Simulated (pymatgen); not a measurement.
# Sc₃NiC₄ seen with X-rays and with neutrons

Sc₃NiC₄ in the orthorhombic space group Immm, with a = 3.457 Å, b = 4.355 Å and c = 11.869 Å (computed by DFT). The two patterns below are simulations from the same structure, for Cu Kα radiation (1.5418 Å) and neutrons of 2.52 Å (without magnetic scattering). The axis Q = 4π sin θ/λ doesn’t depend on the wavelength, so lines of the same planes stand at the same place.

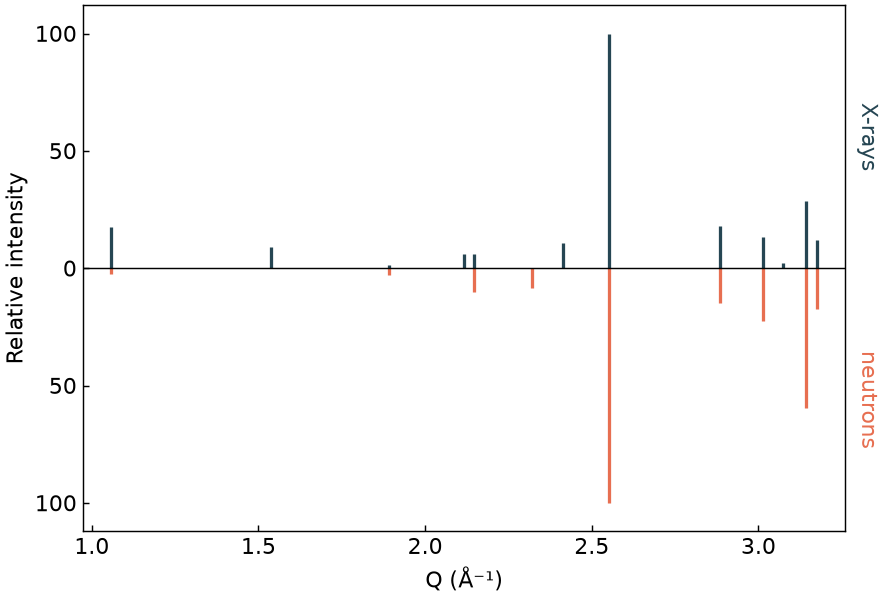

(112), at d = 2.463 Å, is the strongest line with both in the range shown. (114) goes from 29 % with X-rays to 59 % with neutrons. X-rays scatter from electrons, so Ni with 28 of them outweighs C with 6, and the atoms' scattering falls off towards high Q. Neutrons scatter from nuclei, without such a fall-off, and with scattering lengths that have nothing to do with the number of electrons: 10.3 fm for Ni, 12.3 fm for Sc and 6.6 fm for C. The X-ray pattern was computed with B factors of 0.3 to 0.4 Å², the neutron pattern with the atoms at rest. Both patterns are scaled to their strongest line in the range shown; lines under about 2 % are missing. Whether Sc₃NiC₄ takes this structure at room conditions isn't tested here.

What the underlying runs cost (pymatgen, Sc3NiC4), all on 1 thread of Arm Neoverse V1, shared host:

| run | wall time |
| --- | --- |
| X-ray powder pattern | 1.7 s |
| neutron powder pattern | 1.5 s |
